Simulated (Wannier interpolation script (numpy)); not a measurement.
# Spin Hall conductivity of Os

Osmium (Os) in the hexagonal space group P6₃/mmc, with a = 2.734 Å and c = 4.320 Å. PBE with spin–orbit coupling in Quantum ESPRESSO, Wannier interpolation from 6 × 6 × 3 to 90 × 90 × 45 k-points, with Fermi occupations at 300 K. σ^z_xy is the flow along x of spin along z, driven by a field along y. Values are in (ħ/e) S/cm and double in the other common unit, ħ/2e. Here x lies along a and z along c.

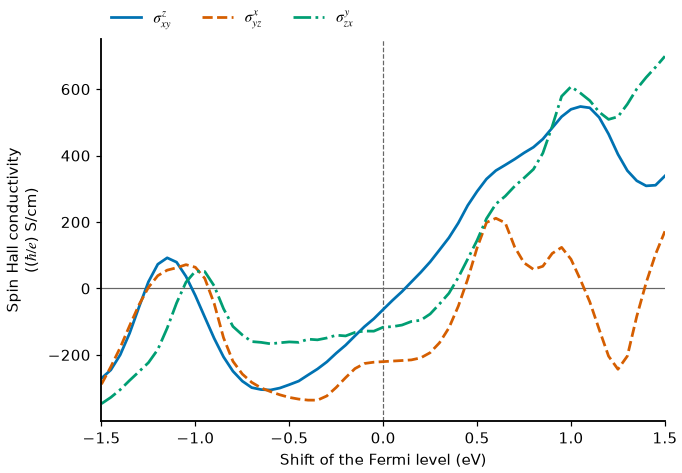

The component σ^z_xy of the neutral crystal, at zero shift, is −63 (ħ/e) S/cm. A shift by up to 0.1 eV either way takes it anywhere between −115 and −10 (ħ/e) S/cm. σ^z_xy changes sign at about −1.25, −1.00 and +0.10 eV. σ^z_xy lies farthest from zero at +1.05 eV, with 548 (ħ/e) S/cm. Other potentials or Wannier functions can move such values by a tenth or more. The other components shown are σ^x_yz = −220 and σ^y_zx = −117 (ħ/e) S/cm at the Fermi level, so the response depends on how spin and current lie to the crystal axes. The shift moves the filling alone; the bands stay those of the pure crystal. What impurities add to the effect isn't part of this sum.

Unless a measurement is named, the values are calculated.

Wall times in the study that this comes from, which may hold more runs than are used here (PBE, spin-orbit, Os, 2 atoms, cutoff 857.2 eV), on shared hosts:

| program | run | k-mesh | hardware | wall time |
| --- | --- | --- | --- | --- |
| Quantum ESPRESSO's pw.x | SCF | 9×9×5 | 4 MPI ranks of Intel Xeon Platinum 8559C (Emerald Rapids) | 22 s |
| Quantum ESPRESSO's pw.x | states at fixed density | 6×6×3 | 4 MPI ranks of Intel Xeon Platinum 8559C (Emerald Rapids) | 74 s |
| Wannier interpolation script | sums over meshes up to 90×90×45 | 6×6×3 | 4 threads of Intel Xeon Platinum 8559C (Emerald Rapids) | 42 s |

Each time is that of one step. Some steps read the files of earlier runs, which need not all be listed here.
